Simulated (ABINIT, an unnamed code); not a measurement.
# MgH2O2 (C2): G0W0 with ABINIT, start to end, part 2 of 3

How does a plane-wave GW calculation on MgH2O2 (C2) run from the first input to the gap?

ABINIT 10.8.3; LDA and many-body steps on it, plane waves. Known limits of the many-body steps: not at the basis limit; coarse k mesh.

So far. Step 2 (Ground state): The gap is direct, at Γ.

**3. Bands along the symmetry lines**

Level of this step: DFT, LDA, plane waves, norm-conserving pseudopotentials (ABINIT).

The cheap functional maps the bands first; the places of the edges decide which points the dearer methods must see.

run.abi reads:

```
acell 3*1.0 Angstrom
rprim 
  2.757685000000 -1.585117000000 0.000000000000
  2.757685000000 1.585117000000 0.000000000000
  -0.421957000000 0.000000000000 4.872083000000
ntypat 3
znucl 12 1 8
natom 5
typat 1 2 2 3 3
xred 
  0.969525000000 0.030475000000 -0.000000000000
  0.192992000000 0.412424000000 0.592471000000
  0.587576000000 0.807008000000 0.407529000000
  0.283862000000 0.341340000000 0.784642000000
  0.658660000000 0.716138000000 0.215358000000
pp_dirpath "pseudos"
pseudos "Mg.upf, H.upf, O.upf"
ecut 38
iscf -2
irdden 1
kptopt 0
nkpt 76
kpt 
  0.00000000 0.00000000 0.00000000
  -0.04165228 0.04165228 0.00000000
  -0.08330457 0.08330457 0.00000000
  -0.12495685 0.12495685 0.00000000
  -0.16660914 0.16660914 0.00000000
  -0.20826143 0.20826143 0.00000000
  -0.24991371 0.24991371 0.00000000
  -0.29156599 0.29156599 0.00000000
  -0.33321828 0.33321828 0.00000000
  -0.66678172 -0.33321828 0.00000000
  -0.64593400 -0.35406599 0.00000000
  -0.62508629 -0.37491371 0.00000000
  -0.60423857 -0.39576143 0.00000000
  -0.58339086 -0.41660914 0.00000000
  -0.56254315 -0.43745685 0.00000000
  -0.54169543 -0.45830457 0.00000000
  -0.52084771 -0.47915229 0.00000000
  -0.50000000 -0.50000000 0.00000000
  -0.43750000 -0.43750000 0.00000000
  -0.37500000 -0.37500000 0.00000000
  -0.31250000 -0.31250000 0.00000000
  -0.25000000 -0.25000000 0.00000000
  -0.18750000 -0.18750000 0.00000000
  -0.12500000 -0.12500000 0.00000000
  -0.06250000 -0.06250000 0.00000000
  0.00000000 0.00000000 0.00000000
  -0.06250000 -0.06250000 0.06250000
  -0.12500000 -0.12500000 0.12500000
  -0.18750000 -0.18750000 0.18750000
  -0.25000000 -0.25000000 0.25000000
  -0.31250000 -0.31250000 0.31250000
  -0.37500000 -0.37500000 0.37500000
  -0.43750000 -0.43750000 0.43750000
  -0.50000000 -0.50000000 0.50000000
  -0.52185999 -0.47814001 0.50000000
  -0.54371997 -0.45628003 0.50000000
  -0.56557996 -0.43442004 0.50000000
  -0.58743995 -0.41256006 0.50000000
  -0.60929993 -0.39070007 0.50000000
  -0.63115992 -0.36884008 0.50000000
  -0.65301990 -0.34698010 0.50000000
  -0.67487989 -0.32512011 0.50000000
  -0.32512011 0.32512011 0.50000000
  -0.28448010 0.28448010 0.50000000
  -0.24384008 0.24384008 0.50000000
  -0.20320007 0.20320007 0.50000000
  -0.16256006 0.16256006 0.50000000
  -0.12192004 0.12192004 0.50000000
  -0.08128003 0.08128003 0.50000000
  -0.04064001 0.04064001 0.50000000
  0.00000000 0.00000000 0.50000000
  0.00000000 0.00000000 0.43750000
  0.00000000 0.00000000 0.37500000
  0.00000000 0.00000000 0.31250000
  0.00000000 0.00000000 0.25000000
  0.00000000 0.00000000 0.18750000
  0.00000000 0.00000000 0.12500000
  0.00000000 0.00000000 0.06250000
  0.00000000 0.00000000 0.00000000
  -0.50000000 0.00000000 0.50000000
  -0.43750000 0.00000000 0.43750000
  -0.37500000 0.00000000 0.37500000
  -0.31250000 0.00000000 0.31250000
  -0.25000000 0.00000000 0.25000000
  -0.18750000 0.00000000 0.18750000
  -0.12500000 0.00000000 0.12500000
  -0.06250000 0.00000000 0.06250000
  0.00000000 0.00000000 0.00000000
  -0.06250000 0.00000000 0.00000000
  -0.12500000 0.00000000 0.00000000
  -0.18750000 0.00000000 0.00000000
  -0.25000000 0.00000000 0.00000000
  -0.31250000 0.00000000 0.00000000
  -0.37500000 0.00000000 0.00000000
  -0.43750000 0.00000000 0.00000000
  -0.50000000 0.00000000 0.00000000
istwfk *1
nband 19
nbdbuf 2
tolwfr 1e-08
nstep 40
prtwf 0
prtvol 0
indata_prefix "in"
outdata_prefix "out"
tmpdata_prefix "tmp"
```

Started as:

```sh
$ OMP_NUM_THREADS=1 mpirun -n 4 abinit run.abi > log
```

Numbers of over 12 decimals in the logs are rounded to 6 here.

Output:

```text
.Version 10.8.3 of ABINIT. v10.8.2 released Aug 2026.

 Symmetries : space group C2 (#  5); Bravais mC (1-face-center monocl.)
[... echo of the input left out ...]
== DATASET  1 ==================================================================
-   mpi_nproc: 4, omp_nthreads: 1 (-1 if OMP is not activated)

--- !DatasetInfo
iteration_state: {dtset: 1, }
dimensions: {natom: 5, nkpt: 76, mband: 19, nsppol: 1, nspinor: 1, nspden: 1, mpw: 3247, }
cutoff_energies: {ecut:  38.0, pawecutdg:  -1.0, }
electrons: {nelect:   2.40000000E+01, charge:   0.00000000E+00, occopt:   1.00000000E+00, tsmear:   1.00000000E-02, }

 Real(R)+Recip(G) space primitive vectors, cartesian coordinates (Bohr,Bohr^-1):
 R(1)=  5.2112694 -2.9954370  0.0000000  G(1)=  0.0959459 -0.1669206  0.0083096
 R(2)=  5.2112694  2.9954370  0.0000000  G(2)=  0.0959459  0.1669206  0.0083096
 R(3)= -0.7973832  0.0000000  9.2069025  G(3)=  0.0000000  0.0000000  0.1086142
 Unit cell volume ucvol=  2.8744003E+02 bohr^3
 Angles (23,13,12)=  9.42901162E+01  9.42901162E+01  5.97805679E+01 degrees

 getcut: wavevector=  0.0000  0.0000  0.0000  ngfft=  36  36  54
         ecut(hartree)=     38.000   => boxcut(ratio)=   2.10617

--- Pseudopotential description ------------------------------------------------
- Mg Generated using ONCVPSP code by D. R. Hamann
- 12.00000  10.00000  180309                  znucl, zion, pspdat
12 -1012 1 -1 1510                            pspcod,pspxc,lmax,lloc,mmax
     nproj     2     2     0
  pspatm : epsatm=    9.23542517
         --- l  ekb(1:nproj) -->
             0    2.239033   -0.828749
             1   -6.545315   -2.523783
 pspatm: atomic psp has been read  and splines computed

- H Generated using ONCVPSP code by D. R. Hamann
-  1.00000   1.00000  180309                  znucl, zion, pspdat
12 -1012 1 -1 1180                            pspcod,pspxc,lmax,lloc,mmax
     nproj     2     1     0
  pspatm : epsatm=    0.35439867
         --- l  ekb(1:nproj) -->
             0   -1.665338   -0.519510
             1   -0.275071
 pspatm: atomic psp has been read  and splines computed

- O Generated using ONCVPSP code by D. R. Hamann
-  8.00000   6.00000  201201                  znucl, zion, pspdat
12 -1012 2 -1 926                             pspcod,pspxc,lmax,lloc,mmax
     nproj     2     2     1
  pspatm : epsatm=    6.27558587
         --- l  ekb(1:nproj) -->
[...]
2   -1.033686
 pspatm: atomic psp has been read  and splines computed

--------------------------------------------------------------------------------

================================================================================
 prteigrs : about to open file out_EIG
 Non-SCF case, kpt    1 (  0.00000  0.00000  0.00000), residuals and eigenvalues=
  9.56E-10  6.37E-09  2.28E-09  9.89E-10  1.37E-09  3.41E-09  5.25E-09  7.23E-09
[...]
6.0633E-01
[...]
Non-SCF case, kpt   75 ( -0.43750  0.00000  0.00000), residuals and eigenvalues=
[...]
5.9815E-01
 Non-SCF case, kpt   76 ( -0.50000  0.00000  0.00000), residuals and eigenvalues=
[...]
-1.7902E-01 -1.5587E-01 -9.4530E-02 -6.5706E-02 -3.0796E-02  9.8219E-05
  3.1023E-01  3.4131E-01  3.8782E-01  4.6474E-01  4.8148E-01  5.4352E-01
  5.9647E-01

--- !ResultsGS
iteration_state: {dtset: 1, }
comment   : Summary of ground state results
lattice_vectors:
- [  5.2112694,  -2.9954370,   0.0000000, ]
- [  5.2112694,   2.9954370,   0.0000000, ]
- [ -0.7973832,   0.0000000,   9.2069025, ]
lattice_lengths: [   6.01082,    6.01082,    9.24137, ]
lattice_angles: [ 94.290,  94.290,  59.781, ] # degrees, (23, 13, 12)
lattice_volume:   2.8744003E+02
convergence: {deltae:  0.000E+00, res2:  0.000E+00, residm:  9.942E-09, diffor:  0.000E+00, }
etotal    :  -9.36087301E+01
entropy   :   0.00000000E+00
fermie    :   1.02615148E-02
cartesian_stress_tensor: null
pressure_GPa: null
xred      :
- [  9.6953E-01,   3.0475E-02,   0.0000E+00, Mg]
- [  1.9299E-01,   4.1242E-01,   5.9247E-01,  H]
- [  5.8758E-01,   8.0701E-01,   4.0753E-01,  H]
- [  2.8386E-01,   3.4134E-01,   7.8464E-01,  O]
- [  6.5866E-01,   7.1614E-01,   2.1536E-01,  O]
cartesian_forces: null
force_length_stats: {min: null, max: null, mean: null, }

 Integrated electronic density in atomic spheres:
 ------------------------------------------------
 Atom  Sphere_radius  Integrated_density
[...]
================================================================================

 ----iterations are completed or convergence reached----

 Mean square residual over all n,k,spin=   42.191E-10; max=  99.422E-10
 reduced coordinates (array xred) for    5 atoms
[...]
cartesian coordinates (angstrom) at end:
    1      2.757685    -1.488504     0.000000
    2      1.419549     0.347825     2.886568
    3      3.673864     0.347825     1.985515
    4      1.393025     0.091109     3.822841
    5      3.700388     0.091109     1.049242
 length scales=  1.889726125908  1.889726125908  1.889726125908 bohr
              =  1.000000000000  1.000000000000  1.000000000000 angstroms
 prteigrs : about to open file out_EIG
 Eigenvalues (hartree) for nkpt=  76  k points:
 kpt#   1, nband= 19, wtk=  1.00000, kpt=  0.0000  0.0000  0.0000 (reduced coord)
[...]
kpt#   2, nband= 19, wtk=  1.00000, kpt= -0.0417  0.0417  0.0000 (reduced coord)
[...]
kpt#   3, nband= 19, wtk=  1.00000, kpt= -0.0833  0.0833  0.0000 (reduced coord)
[...]
kpt#  75, nband= 19, wtk=  1.00000, kpt= -0.4375  0.0000  0.0000 (reduced coord)
[...]
0.48576    0.54085    0.59815
 kpt#  76, nband= 19, wtk=  1.00000, kpt= -0.5000  0.0000  0.0000 (reduced coord)
  -2.60252   -1.40630   -1.40596   -1.40514   -0.60975   -0.60373   -0.17902   -0.15587
  -0.09453   -0.06571   -0.03080    0.00010    0.31023    0.34131    0.38782    0.46474
   0.48148    0.54352    0.59647

== END DATASET(S) ==============================================================
================================================================================

 -outvars: echo values of variables after computation  --------
            nband          19
             nkpt          76
          spgroup           5
 [... the other variables as echoed above ...]

 Calculation completed.
```

This step gave:

```yaml
gap: 3.968 eV
k_of_the_valence_top: 0, 0, 0
k_of_the_conduction_bottom: 0, 0, 0
least_direct_gap: 3.968 eV
```

The gap is 3.968 eV, as in the run before at this level.

Electronic bands along the path, in eV, zero at the top of the highest filled band:

```csv
point,band 9,band 10,band 11,band 12,band 13,band 14,band 15,band 16
Γ,-0.54,-0.51,-0.04,0.00,3.97,8.43,11.63,14.63
C,-2.63,-1.84,-1.76,-1.00,9.10,9.16,9.92,12.45
jump to C2,-2.63,-1.84,-1.76,-1.00,9.10,9.16,9.92,12.45
Y2,-2.99,-1.78,-1.06,-0.25,7.54,8.94,10.00,12.33
Γ,-0.54,-0.51,-0.04,0.00,3.97,8.43,11.63,14.63
M2,-2.36,-1.96,-0.90,-0.49,8.20,8.65,11.48,12.27
D,-2.28,-1.62,-1.24,-1.15,8.98,9.08,10.15,12.19
jump to D2,-2.28,-1.62,-1.24,-1.15,8.98,9.08,10.15,12.19
A,-0.52,-0.52,-0.19,-0.01,5.57,7.91,11.08,13.15
Γ,-0.54,-0.51,-0.04,0.00,3.97,8.43,11.63,14.63
jump to L2,-1.98,-1.67,-0.94,-0.45,7.81,8.25,11.43,11.95
Γ,-0.54,-0.51,-0.04,0.00,3.97,8.43,11.63,14.63
V2,-2.85,-2.07,-1.12,-0.28,8.16,9.01,10.27,12.37
```

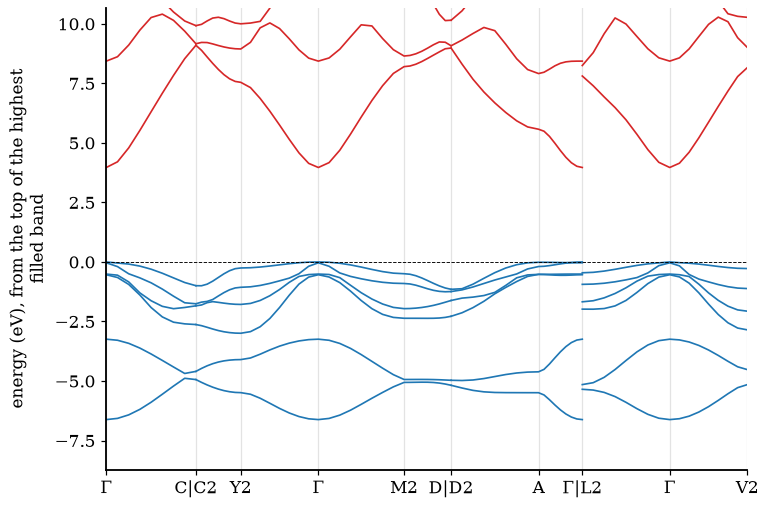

Electronic bands along the path; lines of filled and empty bands in two colours.

**4. Empty states on the mesh, 4×4×2 mesh, 147 bands**

The sums over transitions need many empty states on a uniform mesh; this step solves for them.

run.abi reads:

```
acell 3*1.0 Angstrom
rprim 
  2.757685000000 -1.585117000000 0.000000000000
  2.757685000000 1.585117000000 0.000000000000
  -0.421957000000 0.000000000000 4.872083000000
ntypat 3
znucl 12 1 8
natom 5
typat 1 2 2 3 3
xred 
  0.969525000000 0.030475000000 -0.000000000000
  0.192992000000 0.412424000000 0.592471000000
  0.587576000000 0.807008000000 0.407529000000
  0.283862000000 0.341340000000 0.784642000000
  0.658660000000 0.716138000000 0.215358000000
pp_dirpath "pseudos"
pseudos "Mg.upf, H.upf, O.upf"
ecut 38
ngkpt 4 4 2
nshiftk 1
shiftk 0 0 0
kptopt 1
chksymbreak 0
irdden 1
istwfk *1
nband 147
prtvol 0
optdriver 6
gwr_task "HDIAGO"
paral_kgb 0
occopt 1
indata_prefix "in"
outdata_prefix "out"
tmpdata_prefix "tmp"
```

Output:

```text
[banner, memory and clock lines left out]
.Version 10.8.3 of ABINIT. v10.8.2 released Aug 2026.

 Symmetries : space group C2 (#  5); Bravais mC (1-face-center monocl.)
[... echo of the input left out ...]
== DATASET  1 ==================================================================
-   mpi_nproc: 4, omp_nthreads: 1 (-1 if OMP is not activated)

--- !DatasetInfo
iteration_state: {dtset: 1, }
dimensions: {natom: 5, nkpt: 14, mband: 147, nsppol: 1, nspinor: 1, nspden: 1, mpw: 3246, }
cutoff_energies: {ecut:  38.0, pawecutdg:  -1.0, }
electrons: {nelect:   2.40000000E+01, charge:   0.00000000E+00, occopt:   1.00000000E+00, tsmear:   1.00000000E-02, }

.Using double precision arithmetic; gwpc =  8

- Reading GS density from: in_DEN

--- Pseudopotential description ------------------------------------------------
- Mg Generated using ONCVPSP code by D. R. Hamann
- 12.00000  10.00000  180309                  znucl, zion, pspdat
12 -1012 1 -1 1510                            pspcod,pspxc,lmax,lloc,mmax
     nproj     2     2     0
  pspatm : epsatm=    9.23542517
         --- l  ekb(1:nproj) -->
             0    2.239033   -0.828749
             1   -6.545315   -2.523783
 pspatm: atomic psp has been read  and splines computed

- H Generated using ONCVPSP code by D. R. Hamann
-  1.00000   1.00000  180309                  znucl, zion, pspdat
12 -1012 1 -1 1180                            pspcod,pspxc,lmax,lloc,mmax
     nproj     2     1     0
  pspatm : epsatm=    0.35439867
         --- l  ekb(1:nproj) -->
             0   -1.665338   -0.519510
             1   -0.275071
 pspatm: atomic psp has been read  and splines computed

- O Generated using ONCVPSP code by D. R. Hamann
-  8.00000   6.00000  201201                  znucl, zion, pspdat
12 -1012 2 -1 926                             pspcod,pspxc,lmax,lloc,mmax
     nproj     2     2     1
  pspatm : epsatm=    6.27558587
         --- l  ekb(1:nproj) -->
             0    6.026028    0.816167
             1   -4.798959   -1.172522
             2   -1.033686
 pspatm: atomic psp has been read  and splines computed

   5.39889462E+02                                ecore*ucvol(ha*bohr**3)

 Total charge density [el/Bohr^3]
)     Maximum=    3.3695E+00  at reduced coord.    0.0278    0.0278    0.9815
)     Minimum=    2.2260E-03  at reduced coord.    0.9444    0.0556    0.5000
   Integrated=    2.4000E+01

 === KS gaps after direct diagonalization ===
 Direct band gap semiconductor
 Fundamental gap:     3.968 (eV)
   VBM:     0.279 (eV) at k: [ 0.0000E+00,  0.0000E+00,  0.0000E+00]
   CBM:     4.247 (eV) at k: [ 0.0000E+00,  0.0000E+00,  0.0000E+00]
 Direct gap:         3.968 (eV) at k: [ 0.0000E+00,  0.0000E+00,  0.0000E+00]

== END DATASET(S) ==============================================================

 -outvars: echo values of variables after computation  --------
           etotal      0.0000000000E+00
            nband         147
             nkpt          14
          spgroup           5
 [... the other variables as echoed above ...]

 Calculation completed.
```

Numbers from this step:

* gap: 3.968 eV
* k of the valence top: 0, 0, 0
* k of the conduction bottom: 0, 0, 0
* least direct gap: 3.968 eV
* k points computed: 14
* lowest point of the top converged band, above the valence top: 112.6773 eV

On this mesh the gap is 3.968 eV.

**5. Screening, 4×4×2 mesh, 139 bands, screening to 217.7 eV**

The RPA dielectric matrix is built and inverted for each q.

This step: RPA screening on LDA, plane waves, norm-conserving pseudopotentials.

Edit run.abi of step 4 so:

```diff
@@ -23,10 +23,11 @@
 chksymbreak 0
-irdden 1
 istwfk *1
-nband 147
-prtvol 0
-optdriver 6
-gwr_task "HDIAGO"
-paral_kgb 0
 occopt 1
+irdwfk 1
+optdriver 3
+nband 139
+ecuteps 8
+inclvkb 2
+awtr 1
+symchi 1
 indata_prefix "in"
```

Output:

```text
.Version 10.8.3 of ABINIT. v10.8.2 released Aug 2026.

 Symmetries : space group C2 (#  5); Bravais mC (1-face-center monocl.)
[... echo of the input left out ...]
== DATASET  1 ==================================================================
-   mpi_nproc: 4, omp_nthreads: 1 (-1 if OMP is not activated)

--- !DatasetInfo
iteration_state: {dtset: 1, }
dimensions: {natom: 5, nkpt: 14, mband: 139, nsppol: 1, nspinor: 1, nspden: 1, mpw: 3246, }
cutoff_energies: {ecut:  38.0, pawecutdg:  -1.0, }
electrons: {nelect:   2.40000000E+01, charge:   0.00000000E+00, occopt:   1.00000000E+00, tsmear:   1.00000000E-02, }

 SCREENING: Calculation of the susceptibility and dielectric matrices

 Based on a program developped by R.W. Godby, V. Olevano, G. Onida, and L. Reining.
 Incorporated in ABINIT by V. Olevano, G.-M. Rignanese, and M. Torrent.
.Using double precision arithmetic ; gwpc =  8

[... cell and pseudopotentials left out ...]
--------------------------------------------------------------------------------

 ==== K-mesh for the wavefunctions ====
 Number of points in the irreducible wedge :    14
[... list of points left out ...]
 Together with  2 symmetry operations and time-reversal symmetry
 yields    32 points in the full Brillouin Zone.

 ==== Q-mesh for the screening function ====
 Number of points in the irreducible wedge :    14
[... list of points left out ...]
 Together with  2 symmetry operations and time-reversal symmetry
 yields    32 points in the full Brillouin Zone.

 setmesh: FFT mesh size selected  =    25x   25x   40
          total number of points  =        25000

 vcoul_init : cutoff-mode = AUXILIARY_FUNCTION
 q-points for optical limit:   1
     1)      0.000010    0.000020    0.000030

- screening: taking advantage of time-reversal symmetry
- Maximum band index for partially occupied states nbvw = 12
- Remaining bands to be divided among processors   nbcw = 127
- Number of bands treated by each node ~31

 Number of electrons calculated from density =   24.0000; Expected =   24.0000
 average of density, n =  0.083496
 r_s =    1.4193
 omega_plasma =   27.8732 [eV]

 calculating chi0 at frequencies [eV] :
  1    0.000000E+00    0.000000E+00
  2    0.000000E+00    2.787325E+01

--------------------------------------------------------------------------------
  q-point number  1        q = ( 0.000000, 0.000000, 0.000000) [r.l.u.]
--------------------------------------------------------------------------------
[... chi0 elements left out ...]
 For q-point:  0.000010 0.000020 0.000030
  dielectric constant =   2.5953
  dielectric constant without local fields =   2.8322

  Average fulfillment of the sum rule on Im[epsilon] for q-point    1 :     70.42  [%]
[... wings left out ...]
  q-point number  2        q = ( 0.250000, 0.000000, 0.000000) [r.l.u.]
--------------------------------------------------------------------------------
[... chi0 elements left out ...]
  Average fulfillment of the sum rule on Im[epsilon] for q-point    2 :     77.05  [%]

 [... 12 further q-points ...]
```

This step gave:

```
ε∞ with local fields, on this mesh, along the program's q direction : 2.595
the same without local fields                                       : 2.832
plasma frequency                                                    : 27.87 eV
plane waves in the screening matrix                                 : 303
```

Local fields lower ε∞ by 8 %. On a Γ-centred mesh this coarse the value itself is usually too large, while a short band sum pulls it down.

(Continued in part 3 of 3.)

[Paths, hosts, dates, memory and timing lines, banners, echoed tables and standing remarks are left out of the program output.]

[Logs are printed without paths, hosts, clocks, repeated set-up lines and the standing remarks that a program may print on its own settings, such as how far it seeks lower states.]

[Runs of the session that timed out or met a known fault of the program may be left out.]

[Hosts, paths, dates, database ids (printed as entryN), source tags and the programs' standing remarks are cut or masked in the printed files.]

[G0W0 gaps are taken among the corrected bands and points alone; a level outside them can change the order at an edge.]

[Where the unnamed code stands beside ABINIT at settings called matched, ABINIT's density can come from a denser mesh and the files from another edition; pairs whose starting gaps differed by over 0.03 eV were left out, so agreement reads better than it is.]
